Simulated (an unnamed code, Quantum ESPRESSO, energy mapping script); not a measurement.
# VCl2O: exchange couplings from total energies

Aim: the exchange couplings of VCl2O from the energies of a few collinear orders, and the ordering temperature that they give.

Method: PBE; plane waves, collinear spin, no spin–orbit coupling, in Quantum ESPRESSO 7.5.

### 1. The starting structure

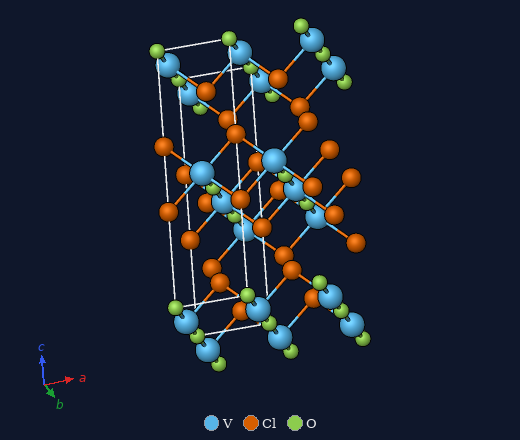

The starting structure, seen from a free direction (vanadium blue, chlorine orange, oxygen green). 2×2×1 cells are drawn. This picture shows the conventional cell, with its axes. Some periodic images of atoms are drawn too.

The cell comes from a database of computed structures, and need not be the one that the compound takes in experiment.

No correction acts on the open shell here, which makes this the cheap baseline. These runs use Quantum ESPRESSO.

### 2. Parallel start in cell A (8 atoms)

The parallel order is the zero of energy for this cell and mesh.

The potential files are GBRV's for PBE; pw.x takes the functional from them.

pw.in

```
&control
  calculation = 'scf'
  prefix = 'pw'
  outdir = './tmp/'
  pseudo_dir = './pseudo/'
  verbosity = 'low'
/
&system
  ibrav = 0
  nat = 8
  ntyp = 3
  ecutwfc = 45
  ecutrho = 360
  nbnd = 48
  occupations = 'smearing'
  smearing = 'fd'
  degauss = 0.00367493
  nspin = 2
  starting_magnetization(1) = 0.1538
/
&electrons
  conv_thr = 2.0e-08
  electron_maxstep = 120
  mixing_beta = 0.3
  mixing_mode = 'plain'
/
ATOMIC_SPECIES
  V 50.9415 V.upf
  Cl 35.4500 Cl.upf
  O 15.9990 O.upf
CELL_PARAMETERS angstrom
  0.00000000 -3.64216000 0.00000000
  -1.75894400 1.82108000 -6.54454900
  7.03577600 0.00000000 0.00000000
ATOMIC_POSITIONS crystal
  V 0.50000000 0.00000000 0.00000000
  V 0.50000000 0.00000000 0.50000000
  Cl 0.37281800 0.74563600 0.68640900
  Cl 0.37281800 0.74563600 0.18640900
  Cl 0.62718200 0.25436400 0.81359100
  Cl 0.62718200 0.25436400 0.31359100
  O 0.00000000 0.00000000 0.00000000
  O 0.00000000 0.00000000 0.50000000
K_POINTS automatic
  7 7 4 0 0 0
```

The run is started by

```
> OMP_NUM_THREADS=1 mpirun -n 4 pw.x -nk 4 -in pw.in > pw.out
```

Log:

```text
Program PWSCF v.7.5 starts
[...]
unit-cell volume          =    1131.7418 (a.u.)^3
     number of atoms/cell      =            8
[...]
number of electrons       =        66.00
     number of Kohn-Sham states=           48
     kinetic-energy cutoff     =      45.0000  Ry
     charge density cutoff     =     360.0000  Ry
     scf convergence threshold =      2.0E-08
[...]
Exchange-correlation= SLA  PW   PBE  PBE
[...]
atomic species   magnetization
[...]
4 Sym. Ops., with inversion, found
[...]
number of k points=    60  Fermi-Dirac smearing, width (Ry)=  0.0037
[...]
iteration #  1     ecut=    45.00 Ry     beta= 0.30
[...]
total energy              =    -487.98733352 Ry
     estimated scf accuracy    <       2.10248770 Ry
     total magnetization       =     2.00 Bohr mag/cell
     absolute magnetization    =     2.45 Bohr mag/cell
     iteration #  2     ecut=    45.00 Ry     beta= 0.30
[...]
total energy              =    -488.09856248 Ry
     estimated scf accuracy    <       2.77327237 Ry
     total magnetization       =     2.18 Bohr mag/cell
     absolute magnetization    =     4.05 Bohr mag/cell
     iteration #  3     ecut=    45.00 Ry     beta= 0.30
[...]
total energy              =    -488.53353740 Ry
     estimated scf accuracy    <       0.30666987 Ry
     total magnetization       =     2.00 Bohr mag/cell
     absolute magnetization    =     2.73 Bohr mag/cell
     iteration #  4     ecut=    45.00 Ry     beta= 0.30
[...]
total energy              =    -488.54671947 Ry
     estimated scf accuracy    <       0.05485743 Ry
     total magnetization       =     2.00 Bohr mag/cell
     absolute magnetization    =     2.90 Bohr mag/cell
     iteration #  5     ecut=    45.00 Ry     beta= 0.30
[...]
total energy              =    -488.55350325 Ry
     estimated scf accuracy    <       0.05220565 Ry
     total magnetization       =     2.00 Bohr mag/cell
     absolute magnetization    =     3.02 Bohr mag/cell
     iteration #  6     ecut=    45.00 Ry     beta= 0.30
[...]
total energy              =    -488.56074349 Ry
     estimated scf accuracy    <       0.00213057 Ry
     total magnetization       =     2.00 Bohr mag/cell
     absolute magnetization    =     2.86 Bohr mag/cell
     iteration #  7     ecut=    45.00 Ry     beta= 0.30
[...]
total energy              =    -488.56083153 Ry
     estimated scf accuracy    <       0.00902579 Ry
     total magnetization       =     2.00 Bohr mag/cell
     absolute magnetization    =     2.82 Bohr mag/cell
     iteration #  8     ecut=    45.00 Ry     beta= 0.30
[...]
total energy              =    -488.56094732 Ry
     estimated scf accuracy    <       0.00166884 Ry
     total magnetization       =     2.00 Bohr mag/cell
     absolute magnetization    =     2.80 Bohr mag/cell
     iteration #  9     ecut=    45.00 Ry     beta= 0.30
[...]
total energy              =    -488.56115233 Ry
     estimated scf accuracy    <       0.00004887 Ry
     total magnetization       =     2.00 Bohr mag/cell
     absolute magnetization    =     2.80 Bohr mag/cell
     iteration # 10     ecut=    45.00 Ry     beta= 0.30
[...]
total energy              =    -488.56118880 Ry
     estimated scf accuracy    <       0.00000603 Ry
     total magnetization       =     2.00 Bohr mag/cell
     absolute magnetization    =     2.77 Bohr mag/cell
     iteration # 11     ecut=    45.00 Ry     beta= 0.30
[...]
total energy              =    -488.56119443 Ry
     estimated scf accuracy    <       0.00000314 Ry
     total magnetization       =     2.00 Bohr mag/cell
     absolute magnetization    =     2.76 Bohr mag/cell
     iteration # 12     ecut=    45.00 Ry     beta= 0.30
[...]
total energy              =    -488.56119701 Ry
     estimated scf accuracy    <       0.00000270 Ry
     total magnetization       =     2.00 Bohr mag/cell
     absolute magnetization    =     2.75 Bohr mag/cell
     iteration # 13     ecut=    45.00 Ry     beta= 0.30
[...]
total energy              =    -488.56119795 Ry
     estimated scf accuracy    <       0.00000061 Ry
     total magnetization       =     2.00 Bohr mag/cell
     absolute magnetization    =     2.74 Bohr mag/cell
     iteration # 14     ecut=    45.00 Ry     beta= 0.30
[...]
total energy              =    -488.56119815 Ry
     estimated scf accuracy    <       0.00000007 Ry
     total magnetization       =     2.00 Bohr mag/cell
     absolute magnetization    =     2.74 Bohr mag/cell
     iteration # 15     ecut=    45.00 Ry     beta= 0.30
[...]
Magnetic moment per site  (integrated on atomic sphere of radius R)
     atom   1 (R=0.206)  charge=  9.2341  magn=  0.8139
     atom   2 (R=0.206)  charge=  9.2335  magn=  0.8137
     atom   3 (R=0.274)  charge=  5.2806  magn= -0.0163
     atom   4 (R=0.274)  charge=  5.2805  magn= -0.0163
     atom   5 (R=0.274)  charge=  5.2805  magn= -0.0163
     atom   6 (R=0.274)  charge=  5.2806  magn= -0.0163
     atom   7 (R=0.206)  charge=  5.0235  magn= -0.1128
     atom   8 (R=0.206)  charge=  5.0241  magn= -0.1128
     End of self-consistent calculation
     Number of k-points >= 100: set verbosity='high' to print the bands.
     the Fermi energy is     3.6742 ev
!    total energy              =    -488.56119824 Ry
     estimated scf accuracy    <       0.00000001 Ry
     smearing contrib. (-TS)   =      -0.00217736 Ry
     internal energy E=F+TS    =    -488.55902088 Ry
     The total energy is F=E-TS. E is the sum of the following terms:
     one-electron contribution =    -382.01726328 Ry
     hartree contribution      =     209.55270568 Ry
     xc contribution           =     -91.17933118 Ry
     ewald contribution        =    -224.91513209 Ry
     total magnetization       =     2.00 Bohr mag/cell
     absolute magnetization    =     2.74 Bohr mag/cell
     convergence has been achieved in  15 iterations
=------------------------------------------------------------------------------=
   JOB DONE.
=------------------------------------------------------------------------------=
```

The job ended after 4 min (4 MPI ranks of Arm Neoverse V1, shared host; peak memory 1.4 GiB).

Spin moment in the sphere by atom:

```
atom  spin moment in the sphere (μB)
  V1                           0.814
  V2                           0.814
 Cl3                          -0.016
 Cl4                          -0.016
 Cl5                          -0.016
 Cl6                          -0.016
  O7                          -0.113
  O8                          -0.113
```

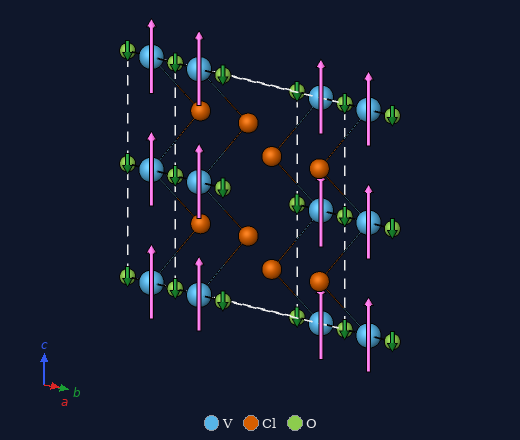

Spin moment in the sphere as arrows, the longest 0.814 μB. Up and down stand for the sign. Arrows give size and sign along the axis of quantisation, drawn up and down the page. Each arrow also spans its atom, so small moments look longer than they are. The two directions have two colours. 2×1×1 cells are drawn. Some periodic images of atoms are drawn too.

The run ends ferromagnetic.

### 3. Compensated +− start in cell A (8 atoms)

This order reverses 2 of the 2 neighbours at 3.52 Å, 0 of the 2 neighbours at 3.64 Å and 4 of the 4 neighbours at 5.06 Å, counted for an average magnetic atom.

pw.in, as its differences from that of step 2:

```diff
@@ -10,6 +10,6 @@
   nat = 8
-  ntyp = 3
+  ntyp = 4
   ecutwfc = 45
   ecutrho = 360
-  nbnd = 48
+  nbnd = 46
   occupations = 'smearing'
@@ -19,2 +19,3 @@
   starting_magnetization(1) = 0.1538
+  starting_magnetization(2) = -0.1538
 /
@@ -27,3 +28,4 @@
 ATOMIC_SPECIES
-  V 50.9415 V.upf
+  V1 50.9415 V.upf
+  V2 50.9415 V.upf
   Cl 35.4500 Cl.upf
@@ -35,4 +37,4 @@
 ATOMIC_POSITIONS crystal
-  V 0.50000000 0.00000000 0.00000000
-  V 0.50000000 0.00000000 0.50000000
+  V1 0.50000000 0.00000000 0.00000000
+  V2 0.50000000 0.00000000 0.50000000
   Cl 0.37281800 0.74563600 0.68640900
```

Log:

```text
[banner, memory and clock lines left out]
Program PWSCF v.7.5 starts
[...]
unit-cell volume          =    1131.7418 (a.u.)^3
     number of atoms/cell      =            8
[...]
number of electrons       =        66.00
     number of Kohn-Sham states=           46
     kinetic-energy cutoff     =      45.0000  Ry
     charge density cutoff     =     360.0000  Ry
     scf convergence threshold =      2.0E-08
[...]
Exchange-correlation= SLA  PW   PBE  PBE
[...]
atomic species   magnetization
[...]
4 Sym. Ops., with inversion, found
[...]
number of k points=    60  Fermi-Dirac smearing, width (Ry)=  0.0037
[...]
iteration #  1     ecut=    45.00 Ry     beta= 0.30
[...]
total energy              =    -487.99290243 Ry
     estimated scf accuracy    <       2.07705888 Ry
     total magnetization       =    -0.00 Bohr mag/cell
     absolute magnetization    =     2.33 Bohr mag/cell
     iteration #  2     ecut=    45.00 Ry     beta= 0.30
[...]
total energy              =    -488.10167947 Ry
     estimated scf accuracy    <       2.69777912 Ry
     total magnetization       =     0.00 Bohr mag/cell
     absolute magnetization    =     3.86 Bohr mag/cell
     iteration #  3     ecut=    45.00 Ry     beta= 0.30
[...]
total energy              =    -488.53205575 Ry
     estimated scf accuracy    <       0.31085722 Ry
     total magnetization       =    -0.00 Bohr mag/cell
     absolute magnetization    =     2.58 Bohr mag/cell
[...]
total energy              =    -488.56078364 Ry
[...]
iteration # 17     ecut=    45.00 Ry     beta= 0.30
[...]
total energy              =    -488.56078365 Ry
     estimated scf accuracy    <       0.00000005 Ry
     total magnetization       =    -0.00 Bohr mag/cell
     absolute magnetization    =     2.51 Bohr mag/cell
     iteration # 18     ecut=    45.00 Ry     beta= 0.30
[...]
Magnetic moment per site  (integrated on atomic sphere of radius R)
     atom   1 (R=0.206)  charge=  9.2314  magn=  0.7555
     atom   2 (R=0.206)  charge=  9.2308  magn= -0.7554
     atom   3 (R=0.274)  charge=  5.2806  magn= -0.0001
[...]
atom   7 (R=0.206)  charge=  5.0241  magn= -0.0944
     atom   8 (R=0.206)  charge=  5.0246  magn=  0.0944
     End of self-consistent calculation
     Number of k-points >= 100: set verbosity='high' to print the bands.
     the Fermi energy is     3.6692 ev
!    total energy              =    -488.56078366 Ry
     estimated scf accuracy    <          1.3E-09 Ry
     smearing contrib. (-TS)   =      -0.00163275 Ry
     internal energy E=F+TS    =    -488.55915092 Ry
     The total energy is F=E-TS. E is the sum of the following terms:
     one-electron contribution =    -381.93837694 Ry
     hartree contribution      =     209.46652658 Ry
     xc contribution           =     -91.17216846 Ry
     ewald contribution        =    -224.91513209 Ry
     total magnetization       =     0.00 Bohr mag/cell
     absolute magnetization    =     2.51 Bohr mag/cell
     convergence has been achieved in  18 iterations
```

The job ended after 4.6 min (4 MPI ranks; peak memory 1.4 GiB; 18 min of CPU time).

Spin moment in the sphere by atom:

```csv
atom,spin moment in the sphere (μB)
V1,0.755
V2,-0.755
Cl3,0.000
Cl4,0.000
Cl5,0.000
Cl6,0.000
O7,-0.094
O8,0.094
```

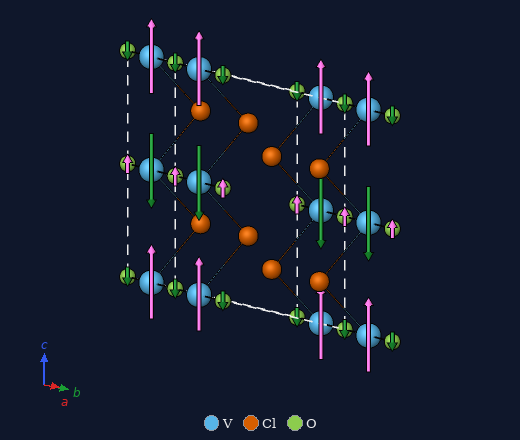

Spin moment in the sphere as arrows, the longest 0.755 μB. Up and down stand for the sign. Arrows give size and sign along the axis of quantisation, drawn up and down the page. Each arrow also spans its atom, so small moments look longer than they are. The two directions have two colours. 2×1×1 cells are drawn. Some periodic images of atoms are drawn too.

The run ends antiferromagnetic, 0.97 meV a magnetic atom above the parallel order of its cell (energies taken at zero occupation width, not the printed F).

### 4. Order 3: parallel, cell B of 8 atoms

A new cell needs its own zero of energy.

This run holds the same structure in another cell (a 3.642 → 3.518 Å, c 7.036 → 7.284 Å, α 104.5 → 105.0°, γ 105.0 → 104.5°).

pw.in

```
&control
  calculation = 'scf'
  prefix = 'pw'
  outdir = './tmp/'
  pseudo_dir = './pseudo/'
  verbosity = 'low'
/
&system
  ibrav = 0
  nat = 8
  ntyp = 3
  ecutwfc = 45
  ecutrho = 360
  nbnd = 48
  occupations = 'smearing'
  smearing = 'fd'
  degauss = 0.00367493
  nspin = 2
  starting_magnetization(1) = 0.1538
/
&electrons
  conv_thr = 2.0e-08
  electron_maxstep = 120
  mixing_beta = 0.3
  mixing_mode = 'plain'
/
ATOMIC_SPECIES
  V 50.9415 V.upf
  Cl 35.4500 Cl.upf
  O 15.9990 O.upf
CELL_PARAMETERS angstrom
  3.51788800 0.00000000 0.00000000
  -1.75894400 1.82108000 6.54454900
  0.00000000 -7.28432000 0.00000000
ATOMIC_POSITIONS crystal
  V 0.00000000 0.00000000 0.25000000
  V 0.00000000 0.00000000 0.75000000
  Cl 0.62718200 0.25436400 0.81359100
  Cl 0.62718200 0.25436400 0.31359100
  Cl 0.37281800 0.74563600 0.68640900
  Cl 0.37281800 0.74563600 0.18640900
  O 0.00000000 0.00000000 0.50000000
  O 0.00000000 0.00000000 0.00000000
K_POINTS automatic
  7 7 4 0 0 0
```

Log:

```text
[banner, memory and clock lines left out]
Program PWSCF v.7.5 starts
[...]
unit-cell volume          =    1131.7418 (a.u.)^3
     number of atoms/cell      =            8
[...]
number of electrons       =        66.00
     number of Kohn-Sham states=           48
     kinetic-energy cutoff     =      45.0000  Ry
     charge density cutoff     =     360.0000  Ry
[...]
internal energy E=F+TS    =    -488.55904585 Ry
     The total energy is F=E-TS. E is the sum of the following terms:
     one-electron contribution =    -382.01262112 Ry
     hartree contribution      =     209.55038962 Ry
     xc contribution           =     -91.18168226 Ry
     ewald contribution        =    -224.91513209 Ry
     total magnetization       =     2.00 Bohr mag/cell
     absolute magnetization    =     2.73 Bohr mag/cell
     convergence has been achieved in  14 iterations
[key lines of the parts left out:]
!    total energy              =    -488.56098432 Ry
the Fermi energy is     3.6862 ev
```

Elapsed: 3.8 min, on 4 MPI ranks; peak memory 1.5 GiB; 15 min of CPU time.

The run ends ferromagnetic. For each magnetic atom its energy differs from the parallel run of the first cell by 0.64 meV, an error that one common reference would have brought in.

### 5. Run 4 (compensated +−; cell B, 8 atoms)

This order reverses 0 of the 2 neighbours at 3.52 Å, 2 of the 2 neighbours at 3.64 Å and 4 of the 4 neighbours at 5.06 Å, counted for an average magnetic atom.

pw.in, as its differences from that of step 4:

```diff
@@ -10,6 +10,6 @@
   nat = 8
-  ntyp = 3
+  ntyp = 4
   ecutwfc = 45
   ecutrho = 360
-  nbnd = 48
+  nbnd = 46
   occupations = 'smearing'
@@ -19,2 +19,3 @@
   starting_magnetization(1) = 0.1538
+  starting_magnetization(2) = -0.1538
 /
@@ -27,3 +28,4 @@
 ATOMIC_SPECIES
-  V 50.9415 V.upf
+  V1 50.9415 V.upf
+  V2 50.9415 V.upf
   Cl 35.4500 Cl.upf
@@ -35,4 +37,4 @@
 ATOMIC_POSITIONS crystal
-  V 0.00000000 0.00000000 0.25000000
-  V 0.00000000 0.00000000 0.75000000
+  V1 0.00000000 0.00000000 0.25000000
+  V2 0.00000000 0.00000000 0.75000000
   Cl 0.62718200 0.25436400 0.81359100
```

Log:

```text
[banner, memory and clock lines left out]
Program PWSCF v.7.5 starts
[...]
unit-cell volume          =    1131.7418 (a.u.)^3
     number of atoms/cell      =            8
[...]
number of electrons       =        66.00
     number of Kohn-Sham states=           46
     kinetic-energy cutoff     =      45.0000  Ry
     charge density cutoff     =     360.0000  Ry
[...]
internal energy E=F+TS    =    -488.55702027 Ry
     The total energy is F=E-TS. E is the sum of the following terms:
     one-electron contribution =    -381.96883527 Ry
     hartree contribution      =     209.50922804 Ry
     xc contribution           =     -91.18228094 Ry
     ewald contribution        =    -224.91513209 Ry
     total magnetization       =    -0.00 Bohr mag/cell
     absolute magnetization    =     2.32 Bohr mag/cell
     convergence has been achieved in  14 iterations
[key lines of the parts left out:]
!    total energy              =    -488.55820994 Ry
the Fermi energy is     3.7443 ev
```

Wall time 3.7 min (4 MPI ranks); peak memory 1.5 GiB; 15 min of CPU time.

The run ends antiferromagnetic, 16.33 meV a magnetic atom above the parallel order of its cell (energies taken at zero occupation width, not the printed F).

### 6. Run 5 (parallel; cell C, 8 atoms)

A new cell needs its own zero of energy.

This run holds the same structure in another cell (a 3.518 → 5.064 Å, b 7.017 → 5.064 Å, c 7.284 → 7.017 Å, α 105.0 → 89.3°, β 90.0 → 68.9°, γ 104.5 → 88.0°).

pw.in

```
&control
  calculation = 'scf'
  prefix = 'pw'
  outdir = './tmp/'
  pseudo_dir = './pseudo/'
  verbosity = 'low'
/
&system
  ibrav = 0
  nat = 8
  ntyp = 3
  ecutwfc = 45
  ecutrho = 360
  nbnd = 48
  occupations = 'smearing'
  smearing = 'fd'
  degauss = 0.00367493
  nspin = 2
  starting_magnetization(1) = 0.1538
/
&electrons
  conv_thr = 2.0e-08
  electron_maxstep = 120
  mixing_beta = 0.3
  mixing_mode = 'plain'
/
ATOMIC_SPECIES
  V 50.9415 V.upf
  Cl 35.4500 Cl.upf
  O 15.9990 O.upf
CELL_PARAMETERS angstrom
  -3.51788800 3.64216000 0.00000000
  3.51788800 3.64216000 0.00000000
  -1.75894400 1.82108000 -6.54454900
ATOMIC_POSITIONS crystal
  V 0.25000000 0.25000000 0.00000000
  V 0.75000000 0.75000000 0.00000000
  Cl 0.62718200 0.00000000 0.74563600
  Cl 0.12718200 0.50000000 0.74563600
  Cl 0.37281800 0.00000000 0.25436400
  Cl 0.87281800 0.50000000 0.25436400
  O 0.00000000 0.00000000 0.00000000
  O 0.50000000 0.50000000 0.00000000
K_POINTS automatic
  5 5 5 0 0 0
```

Log:

```text
[banner, memory and clock lines left out]
Program PWSCF v.7.5 starts
[...]
unit-cell volume          =    1131.7418 (a.u.)^3
     number of atoms/cell      =            8
[...]
number of electrons       =        66.00
     number of Kohn-Sham states=           48
     kinetic-energy cutoff     =      45.0000  Ry
     charge density cutoff     =     360.0000  Ry
[...]
internal energy E=F+TS    =    -488.55889691 Ry
     The total energy is F=E-TS. E is the sum of the following terms:
     one-electron contribution =    -382.00756634 Ry
     hartree contribution      =     209.54638322 Ry
     xc contribution           =     -91.18258169 Ry
     ewald contribution        =    -224.91513209 Ry
     total magnetization       =     2.00 Bohr mag/cell
     absolute magnetization    =     2.72 Bohr mag/cell
     convergence has been achieved in  15 iterations
[key lines of the parts left out:]
!    total energy              =    -488.56072127 Ry
the Fermi energy is     3.6893 ev
```

Elapsed: 3.1 min, on 4 MPI ranks; peak memory 1.3 GiB.

The run ends ferromagnetic. For each magnetic atom its energy differs from the parallel run of the first cell by 2.04 meV, an error that one common reference would have brought in.

[end of part 1 of 2]

[Logs and program files are shortened in this print: banners, set-up blocks, solver, clock and traceback lines can be left out without a mark of their own.]

[Logs are printed without paths, hosts, clocks, repeated set-up lines and the standing remarks that a program may print on its own settings, such as how far it seeks lower states.]

[Hosts, paths, dates, database ids (printed as entryN), source tags and the programs' standing remarks are cut or masked in the printed files.]

[Where a cell is said to come from a database of computed structures, the database is the Materials Project.]
